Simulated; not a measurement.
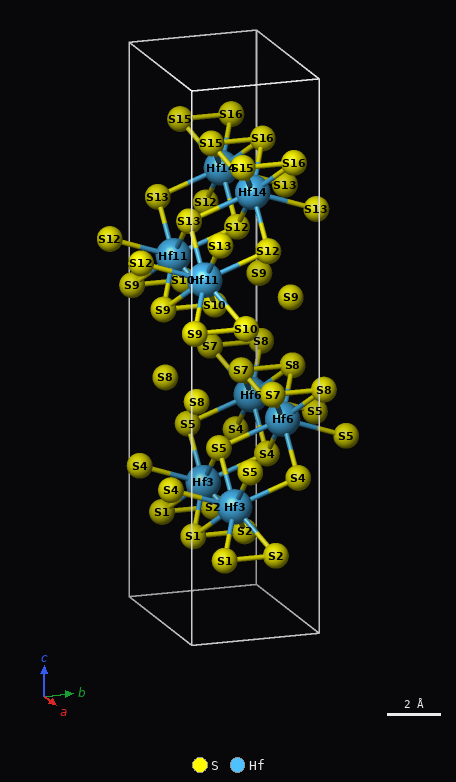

The input geometry (ball-and-stick view of the 2 × 1 repeat of the cell, with the vacuum cut short, seen slightly off an axis; bonded neighbours outside the cell are drawn too; atoms are numbered from 1 in the order of the input). Near neighbours in the crystal (not all of them lie inside the picture): S has 2 Hf at 2.59 Å and 1 S at 2.07 Å; Hf has 8 S at 2.58 to 2.72 Å; S has 4 Hf at 2.58 to 2.72 Å.

## Run report: HfS₃, geometry relaxation (part 1 of 2)

- system: HfS₃ (slab, 16 atoms in the cell)
- method: DFT PBE+D3(BJ), scalar-relativistic, plane waves, PAW, no spin polarisation

The structure derives from a Materials Project entry. It belongs to a series of runs on one base structure; here: clean surface, atoms relaxed. Figures and captions count atoms from 1; the log counts them from 0 in places.

**The program's output**
```
Engine: dft, x86_64-unknown-linux-gnu
Pseudopotentials: kind: paw
Pseudopotential: S, paw, valence charge 6, recommended cutoff 420 eV (normal), S.paw
Pseudopotential: Hf, paw, valence charge 26, recommended cutoff 420 eV (normal), Hf.paw
Functional definition: PBE
  parameter kappa = 0.804
  parameter beta = 0.06672455060314922
  exchange = pbe_x(kappa = kappa, mu = beta*pi^2/3)
  correlation = pbe_c(beta = beta)
Crystal: 16 atoms, lattice volume = 590.187 Å³
Basis set: ecut = 420 eV, 11507 PW (Γ), exchange–correlation on 50×72×432 points (8 copies of the dense FFT grid, shifted against one another)
Bands: 106, of which v1, the nominal top of the filled ones, is band 88 counted from 1 (87 counted from 0)
Symmetry: 2 space group operations
k-points: 12 of 35 (time reversal used)
Non-local potential: S, projectors of the file, l = 0: 2, l = 1: 2, l = 2: 2
Non-local potential: Hf, projectors of the file, l = 0: 3, l = 1: 2, l = 2: 2, l = 3: 3
PAW form: soft (Blöchl's): semilocal exchange-correlation on the pseudo side does not see the compensation charge
PAW one-centre angular grid: S, 110 points (default); XC on 64 Gauss nodes
PAW one-centre angular grid: Hf, 590 points (default); XC on 64 Gauss nodes
Initial density: superposition of atomic densities (neutral atoms: chi_scale 0, normalization atom), corrected by the library's trained network
Initial wavefunctions: pseudopotential atomic-orbital guess
Functional: x = pbe(κ = 0.804, μ = 0.2195149727645171), c = pbe(β = 0.06672455060314922)
SCF iter   1: F=—  HF=-73734.044979 eV  |F-HF|=—  |Δ(HF+E_count)|=         —  Δρ=2.71e-3  dr2=7.50e-2  ethr=1.77e-3  p=-0.000 e·Å  D=-1.48e-10 V/Å  ΔV_dip=0.00 eV  dr2_dipole=1.96e-8  V_vac-E_F(+/−)=5.76/5.76 eV  ⟨swp⟩=7.8  Hψ=5646  notcnv=0  defer=4
efield: sawtooth ramp at fractional position 0.9800 (placed from the atoms, in the widest stretch of the axis that holds none; the zero of the levels goes with the place), width 0.0400; the density the first Hamiltonian is built on has a dipole p = -0.000 e·Å; the dipole correction subtracts the counter field D = -1.48e-10 V/Å, which shifts the + side's vacuum level by +0.00 eV against the − side's; the planar-averaged density in the ramp window peaks in size at 5.8e-6 e/Å³
preconditioner: auto → Resta (q_TF=auto, 2.230 Å⁻¹)  ε∞=3.5  [insulator: Δε(μ)=1.122 eV  Ē_g=11.501 eV  σ=0.050 eV  W_gap=1.00  n_scr=118 (ndim 8)  ℏωp=18.3 eV  f_vac=0.443  D(μ)=0.00/eV (n_scr^D=0)  ε∞_Penn≈3.5  vacuum switching on, ρ_ref=9.6e-3 e/Å³]
SCF iter   2: F=—  HF=-73734.046664 eV  |F-HF|=—  |Δ(HF+E_count)|=   1.68e-3  Δρ=1.45e-3  dr2=1.13e-2  ethr=4.26e-5  p=0.000 e·Å  D=1.47e-5 V/Å  ΔV_dip=-0.00 eV  dr2_dipole=2.91e-8  V_vac-E_F(+/−)=5.56/5.56 eV  ⟨swp⟩=2.2  Hψ=2198  notcnv=0  defer=156
SCF iter   3: F=—  HF=-73734.051081 eV  |F-HF|=—  |Δ(HF+E_count)|=   4.42e-3  Δρ=5.05e-4  dr2=2.70e-3  ethr=6.43e-6  p=-0.000 e·Å  D=-1.86e-5 V/Å  ΔV_dip=0.00 eV  dr2_dipole=6.24e-8  V_vac-E_F(+/−)=5.46/5.46 eV  ⟨swp⟩=2.0  Hψ=1976  notcnv=0  defer=156
SCF iter   4: F=—  HF=-73734.051703 eV  |F-HF|=—  |Δ(HF+E_count)|=   6.22e-4  Δρ=1.57e-4  dr2=2.90e-4  ethr=1.53e-6  p=0.000 e·Å  D=1.91e-5 V/Å  ΔV_dip=-0.00 eV  dr2_dipole=5.49e-8  V_vac-E_F(+/−)=5.39/5.39 eV  ⟨swp⟩=3.0  Hψ=2491  notcnv=0  defer=156
SCF iter   5: F=—  HF=-73734.051701 eV  |F-HF|=—  |Δ(HF+E_count)|=   1.83e-6  Δρ=7.21e-5  dr2=5.19e-5  ethr=1.65e-7  p=-0.000 e·Å  D=-9.53e-6 V/Å  ΔV_dip=0.00 eV  dr2_dipole=1.43e-8  V_vac-E_F(+/−)=5.38/5.38 eV  ⟨swp⟩=2.2  Hψ=2109  notcnv=0  defer=156
SCF iter   6: F=-73734.051705 eV  HF=-73734.051703 eV  |F-HF|=2.53e-6  |Δ(HF+E_count)|=   2.05e-6  Δρ=2.72e-5  dr2=5.67e-6  ethr=2.27e-8  p=0.000 e·Å  D=1.18e-7 V/Å  ΔV_dip=-0.00 eV  dr2_dipole=1.84e-13  V_vac-E_F(+/−)=5.38/5.38 eV  ⟨swp⟩=13.3  Hψ=6373  notcnv=0
SCF 1 converged in 6 iterations: F = -73734.051705 eV  dr2 = 5.67e-6
  greatest PAW one-centre occupation: 0.998 electrons in one spin orbital (limit 2), on the Hf atom at site 2 (counted from 0), in its partial waves of l = 0
relax step   1: F+E_penalty+E_count = -73734.05170538 eV  Δ(F+E_penalty+E_count) = +0.000e0 eV  max|allowed force component| = 5.046e-1 eV/Å  Δτ_max = 0.0000 Å  (6 SCF iters, dr2 threshold 4.00e-5 eV, accepted)
Initial density: handed on by an earlier stage of this run
Initial wavefunctions: those handed on with the density
iter 1 solved again at ethr=2.38e-4 eV; its pass at ethr=3.10e-3 eV (dr2=4.19e-1 eV) is discarded
SCF iter   1: F=—  HF=-73734.128876 eV  |F-HF|=—  |Δ(HF+E_count)|=         —  Δρ=1.05e-2  dr2=4.21e-1  ethr=2.38e-4  p=0.000 e·Å  D=1.18e-7 V/Å  ΔV_dip=-0.00 eV  dr2_dipole=3.71e-12  V_vac-E_F(+/−)=5.34/5.34 eV  ⟨swp⟩=2.0  Hψ=5190  notcnv=0  defer=154
efield: sawtooth ramp at fractional position 0.9800 (handed on by an earlier solve), width 0.0400; the density the first Hamiltonian is built on has a dipole p = 0.000 e·Å; the dipole correction subtracts the counter field D = 1.18e-7 V/Å, which shifts the + side's vacuum level by -0.00 eV against the − side's; the planar-averaged density in the ramp window peaks in size at 3.4e-8 e/Å³
preconditioner: auto → Resta (q_TF=auto, 2.230 Å⁻¹)  ε∞=3.6  [insulator: Δε(μ)=1.082 eV  Ē_g=11.460 eV  σ=0.050 eV  W_gap=1.00  n_scr=118 (ndim 8)  ℏωp=18.3 eV  f_vac=0.453  D(μ)=0.00/eV (n_scr^D=0)  ε∞_Penn≈3.6  vacuum switching on, ρ_ref=9.5e-3 e/Å³]
SCF iter   2: F=—  HF=-73734.083333 eV  |F-HF|=—  |Δ(HF+E_count)|=   4.55e-2  Δρ=5.35e-3  dr2=9.98e-2  ethr=2.38e-4  p=0.000 e·Å  D=3.95e-6 V/Å  ΔV_dip=-0.00 eV  dr2_dipole=2.26e-9  V_vac-E_F(+/−)=5.28/5.28 eV  ⟨swp⟩=2.5  Hψ=1455  notcnv=0  defer=154
SCF iter   3: F=—  HF=-73734.084347 eV  |F-HF|=—  |Δ(HF+E_count)|=   1.01e-3  Δρ=2.01e-3  dr2=5.56e-2  ethr=5.67e-5  p=-0.000 e·Å  D=-8.92e-6 V/Å  ΔV_dip=0.00 eV  dr2_dipole=1.26e-8  V_vac-E_F(+/−)=5.44/5.44 eV  ⟨swp⟩=2.2  Hψ=2127  notcnv=0  defer=154
SCF iter   4: F=—  HF=-73734.080037 eV  |F-HF|=—  |Δ(HF+E_count)|=   4.31e-3  Δρ=3.29e-4  dr2=5.82e-4  ethr=3.16e-5  p=0.000 e·Å  D=4.63e-6 V/Å  ΔV_dip=-0.00 eV  dr2_dipole=3.77e-9  V_vac-E_F(+/−)=5.38/5.39 eV  ⟨swp⟩=1.8  Hψ=1550  notcnv=0  defer=156
SCF iter   5: F=—  HF=-73734.080177 eV  |F-HF|=—  |Δ(HF+E_count)|=   1.40e-4  Δρ=1.01e-4  dr2=4.73e-5  ethr=3.31e-7  p=-0.000 e·Å  D=-5.95e-6 V/Å  ΔV_dip=0.00 eV  dr2_dipole=5.36e-9  V_vac-E_F(+/−)=5.40/5.40 eV  ⟨swp⟩=2.3  Hψ=2059  notcnv=0  defer=156
SCF iter   6: F=-73734.080196 eV  HF=-73734.080201 eV  |F-HF|=5.74e-6  |Δ(HF+E_count)|=   2.45e-5  Δρ=3.29e-5  dr2=1.11e-5  ethr=9.04e-9  p=0.000 e·Å  D=7.41e-6 V/Å  ΔV_dip=-0.00 eV  dr2_dipole=8.12e-9  V_vac-E_F(+/−)=5.40/5.40 eV  ⟨swp⟩=13.6  Hψ=6933  notcnv=0
SCF 2 converged in 6 iterations: F = -73734.080196 eV  dr2 = 1.11e-5
relax step   2: F+E_penalty+E_count = -73734.08019563 eV  Δ(F+E_penalty+E_count) = -2.849e-2 eV  max|allowed force component| = 3.153e-1 eV/Å  Δτ_max = 0.1942 Å  (6 SCF iters, dr2 threshold 1.59e-5 eV, accepted)
SCF iter   1: F=—  HF=-73734.107180 eV  |F-HF|=—  |Δ(HF+E_count)|=         —  Δρ=1.81e-3  dr2=1.41e-2  ethr=7.24e-5  p=0.000 e·Å  D=7.41e-6 V/Å  ΔV_dip=-0.00 eV  dr2_dipole=8.78e-9  V_vac-E_F(+/−)=5.41/5.41 eV  ⟨swp⟩=3.0  Hψ=2622  notcnv=0  defer=156
efield: sawtooth ramp at fractional position 0.9800 (handed on by an earlier solve), width 0.0400; the density the first Hamiltonian is built on has a dipole p = 0.000 e·Å; the dipole correction subtracts the counter field D = 7.41e-6 V/Å, which shifts the + side's vacuum level by -0.00 eV against the − side's; the planar-averaged density in the ramp window peaks in size at 7.0e-9 e/Å³
preconditioner: auto → Resta (q_TF=auto, 2.230 Å⁻¹)  ε∞=3.6  [insulator: Δε(μ)=1.112 eV  Ē_g=11.465 eV  σ=0.050 eV  W_gap=1.00  n_scr=118 (ndim 8)  ℏωp=18.3 eV  f_vac=0.451  D(μ)=0.00/eV (n_scr^D=0)  ε∞_Penn≈3.6  vacuum switching on, ρ_ref=9.5e-3 e/Å³]
SCF iter   2: F=—  HF=-73734.104993 eV  |F-HF|=—  |Δ(HF+E_count)|=   2.19e-3  Δρ=9.64e-4  dr2=3.36e-3  ethr=8.02e-6  p=-0.000 e·Å  D=-3.05e-6 V/Å  ΔV_dip=0.00 eV  dr2_dipole=1.08e-9  V_vac-E_F(+/−)=5.39/5.39 eV  ⟨swp⟩=2.1  Hψ=1827  notcnv=0  defer=156
SCF iter   3: F=—  HF=-73734.104750 eV  |F-HF|=—  |Δ(HF+E_count)|=   2.43e-4  Δρ=1.94e-4  dr2=7.85e-4  ethr=1.91e-6  p=0.000 e·Å  D=1.01e-5 V/Å  ΔV_dip=-0.00 eV  dr2_dipole=1.72e-8  V_vac-E_F(+/−)=5.40/5.40 eV  ⟨swp⟩=2.0  Hψ=2100  notcnv=0  defer=156
SCF iter   4: F=—  HF=-73734.104668 eV  |F-HF|=—  |Δ(HF+E_count)|=   8.20e-5  Δρ=6.20e-5  dr2=6.32e-5  ethr=4.46e-7  p=-0.000 e·Å  D=-3.72e-6 V/Å  ΔV_dip=0.00 eV  dr2_dipole=1.87e-9  V_vac-E_F(+/−)=5.39/5.39 eV  ⟨swp⟩=2.0  Hψ=1846  notcnv=0  defer=156
SCF iter   5: F=-73734.104665 eV  HF=-73734.104665 eV  |F-HF|=8.03e-7  |Δ(HF+E_count)|=   3.45e-6  Δρ=2.08e-5  dr2=1.96e-6  ethr=3.53e-9  p=-0.000 e·Å  D=-1.61e-7 V/Å  ΔV_dip=0.00 eV  dr2_dipole=1.03e-11  V_vac-E_F(+/−)=5.39/5.39 eV  ⟨swp⟩=11.8  Hψ=7227  notcnv=0
SCF 3 converged in 5 iterations: F = -73734.104665 eV  dr2 = 1.96e-6
relax step   3: F+E_penalty+E_count = -73734.10466536 eV  Δ(F+E_penalty+E_count) = -2.447e-2 eV  max|allowed force component| = 1.039e-1 eV/Å  Δτ_max = 0.0429 Å  (5 SCF iters, dr2 threshold 6.21e-6 eV, accepted)
SCF iter   1: F=—  HF=-73734.109652 eV  |F-HF|=—  |Δ(HF+E_count)|=         —  Δρ=1.15e-3  dr2=5.76e-3  ethr=2.66e-5  p=-0.000 e·Å  D=-1.61e-7 V/Å  ΔV_dip=0.00 eV  dr2_dipole=5.37e-13  V_vac-E_F(+/−)=5.39/5.39 eV  ⟨swp⟩=3.0  Hψ=2654  notcnv=0  defer=156
efield: sawtooth ramp at fractional position 0.9800 (handed on by an earlier solve), width 0.0400; the density the first Hamiltonian is built on has a dipole p = -0.000 e·Å; the dipole correction subtracts the counter field D = -1.61e-7 V/Å, which shifts the + side's vacuum level by +0.00 eV against the − side's; the planar-averaged density in the ramp window peaks in size at 5.1e-9 e/Å³
preconditioner: auto → Resta (q_TF=auto, 2.230 Å⁻¹)  ε∞=3.6  [insulator: Δε(μ)=1.126 eV  Ē_g=11.460 eV  σ=0.050 eV  W_gap=1.00  n_scr=118 (ndim 8)  ℏωp=18.3 eV  f_vac=0.452  D(μ)=0.00/eV (n_scr^D=0)  ε∞_Penn≈3.6  vacuum switching on, ρ_ref=9.5e-3 e/Å³]
SCF iter   2: F=—  HF=-73734.108713 eV  |F-HF|=—  |Δ(HF+E_count)|=   9.39e-4  Δρ=5.71e-4  dr2=1.09e-3  ethr=3.27e-6  p=-0.000 e·Å  D=-2.95e-8 V/Å  ΔV_dip=0.00 eV  dr2_dipole=4.79e-12  V_vac-E_F(+/−)=5.39/5.39 eV  ⟨swp⟩=2.1  Hψ=1824  notcnv=0  defer=156
SCF iter   3: F=—  HF=-73734.108639 eV  |F-HF|=—  |Δ(HF+E_count)|=   7.44e-5  Δρ=2.01e-4  dr2=3.63e-4  ethr=6.18e-7  p=0.000 e·Å  D=4.10e-7 V/Å  ΔV_dip=-0.00 eV  dr2_dipole=6.38e-12  V_vac-E_F(+/−)=5.39/5.39 eV  ⟨swp⟩=2.0  Hψ=2025  notcnv=0  defer=156
SCF iter   4: F=—  HF=-73734.108596 eV  |F-HF|=—  |Δ(HF+E_count)|=   4.22e-5  Δρ=4.61e-5  dr2=1.40e-5  ethr=2.06e-7  p=0.000 e·Å  D=2.07e-7 V/Å  ΔV_dip=-0.00 eV  dr2_dipole=9.29e-13  V_vac-E_F(+/−)=5.39/5.39 eV  ⟨swp⟩=2.0  Hψ=1886  notcnv=0  defer=156
SCF iter   5: F=—  HF=-73734.108527 eV  |F-HF|=—  |Δ(HF+E_count)|=   6.91e-5  Δρ=1.68e-5  dr2=1.32e-6  ethr=7.93e-9  p=0.000 e·Å  D=3.03e-7 V/Å  ΔV_dip=-0.00 eV  dr2_dipole=2.73e-12  V_vac-E_F(+/−)=5.39/5.39 eV  ⟨swp⟩=3.2  Hψ=2462  notcnv=0  defer=156
SCF iter   6: F=—  HF=-73734.108528 eV  |F-HF|=—  |Δ(HF+E_count)|=   3.71e-7  Δρ=6.02e-6  dr2=1.40e-7  ethr=7.47e-10  p=0.000 e·Å  D=8.83e-8 V/Å  ΔV_dip=-0.00 eV  dr2_dipole=1.38e-12  V_vac-E_F(+/−)=5.39/5.39 eV  ⟨swp⟩=2.2  Hψ=2091  notcnv=0  defer=156
SCF iter   7: F=-73734.108528 eV  HF=-73734.108528 eV  |F-HF|=1.59e-9  |Δ(HF+E_count)|=   1.31e-7  Δρ=1.38e-6  dr2=1.52e-8  ethr=5.68e-11  p=0.000 e·Å  D=3.69e-7 V/Å  ΔV_dip=-0.00 eV  dr2_dipole=1.28e-11  V_vac-E_F(+/−)=5.39/5.39 eV  ⟨swp⟩=12.0  Hψ=5958  notcnv=0
SCF 4 converged in 7 iterations: F = -73734.108528 eV  dr2 = 1.52e-8
relax step   4: F+E_penalty+E_count = -73734.10852780 eV  Δ(F+E_penalty+E_count) = -3.862e-3 eV  max|allowed force component| = 1.449e-2 eV/Å  Δτ_max = 0.0313 Å  (7 SCF iters, accepted)
```

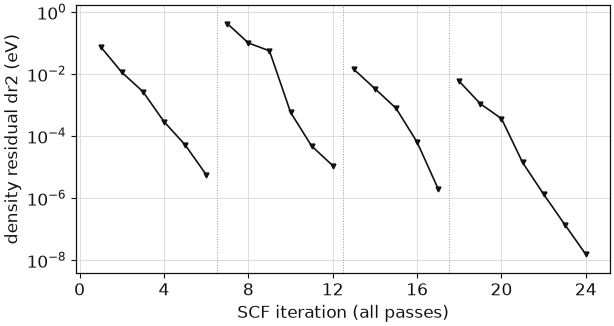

Convergence of the self-consistent field: density residual dr2 against the SCF iteration. The dotted lines part the SCF passes of the relaxation: geometry steps, rejected trials and re-solves on a re-selected basis. The passes take 6, 6, 5 and 7 iterations.

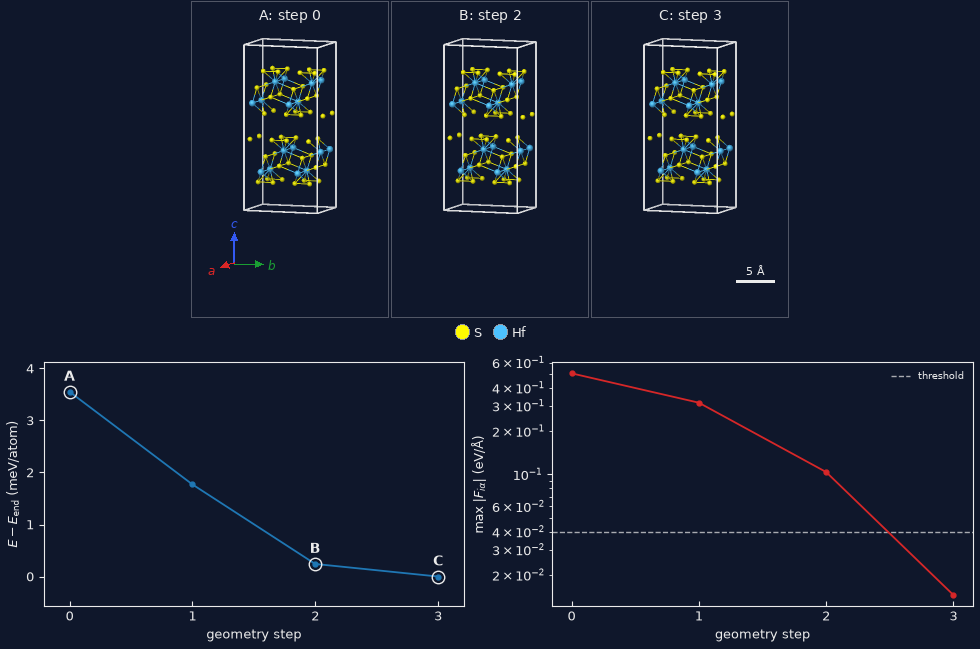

Frames of the relaxation (ball-and-stick view of the 2 × 2 repeat of the cell, with the vacuum cut short, seen slightly off an axis) above the curves, on which the letters mark them (the first geometry is step 0 here and step 1 in the log).

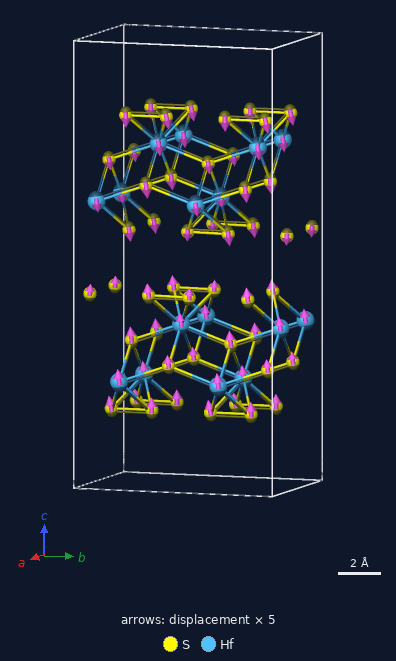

Start (faint) and end (solid) with the displacements as pink arrows, magnified 5 times (ball-and-stick view of the 2 × 2 repeat of the cell, with the vacuum cut short, seen slightly off an axis). The largest moves, 0.16 Å, are those of S5 and S12. Largest moves by element: S 0.16 Å, Hf 0.16 Å. The lattice vectors keep their values. Among the contacts that change: S15–S16 2.068 → 2.099 Å, Hf11–S12 2.721 → 2.712 Å, Hf14–S15 2.590 → 2.597 Å, Hf11–S13 2.579 → 2.583 Å. After 3 geometry steps the energy has fallen by 3.6 meV per atom. The largest force component goes from 0.5 to 0.014 eV/Å. (Atoms are counted from 1 in the order of the input.)

```
SCF converged after 7 iterations
Free energy (F): -73734.108528 eV
Harris-Foulkes:  -73734.108528 eV  (|F-HF|=1.59e-9)
Internal energy: -73734.108528 eV  (E = F + TS)
E sigma→0 (E₀):  -73734.108528 eV
Fermi energy:    2.984109 eV
Dipole field:    D = -0.000002 V/Å  (p = -0.000008 e·Å, saw-weighted, corrected)
Work function:   Φ+ = 5.3923 eV   Φ− = 5.3922 eV
Levels:          The Fermi level and band energies are counted from a zero that moves with the ramp; work functions are not
--- Per-component energies (eV) ---
  E_band       = -1919.117034
  E_kinetic    = 2969.581563
  E_local      = -219724.813578  (includes V_loc(G=0)·N_el)
  E_nonlocal   = -4633.110716
  E_hartree    = 107968.983954
  E_xc         = -2365.798452
  E_vxc        = -2114.851302  (∫ρ·V_xc dr)
  E_paw        = -34908.524669  (= ΣΔE_a)
  E_vpaw       = 5646.106378  (= ΣTr[D̂ρ^β])
  E_aug_tail   = 0.000014  (compensation charges beyond the density's cutoff)
  E_efield     = 0.000000  (sawtooth field / dipole correction)
  E_vefield    = 0.000000  (∫n·V_field dr)
  E_ewald      = 76964.585575
  E_disp       = -5.012216  (pairwise vdW)
  E_smearing   = -0.000000  (= −TS)
  E_closure    = -0.000000  (closes the sum)
  Σ components = -73734.108528   (vs F -73734.108528, Δ=0.00e0)
```

Time and hardware: the PBE+D3(BJ) relaxation behind this (16 atoms in its input) took 3.1 min of wall time on 2 threads of AMD EPYC 7R43 (Zen 3), with a peak memory of 1.4 GiB. The command was `dft run input.yaml --threads 2 --pin off --max-ram 4423MiB --backend cpu --events-out ev --progress --plain --runs-dir out`. The host was shared with other jobs. The program was a development build.
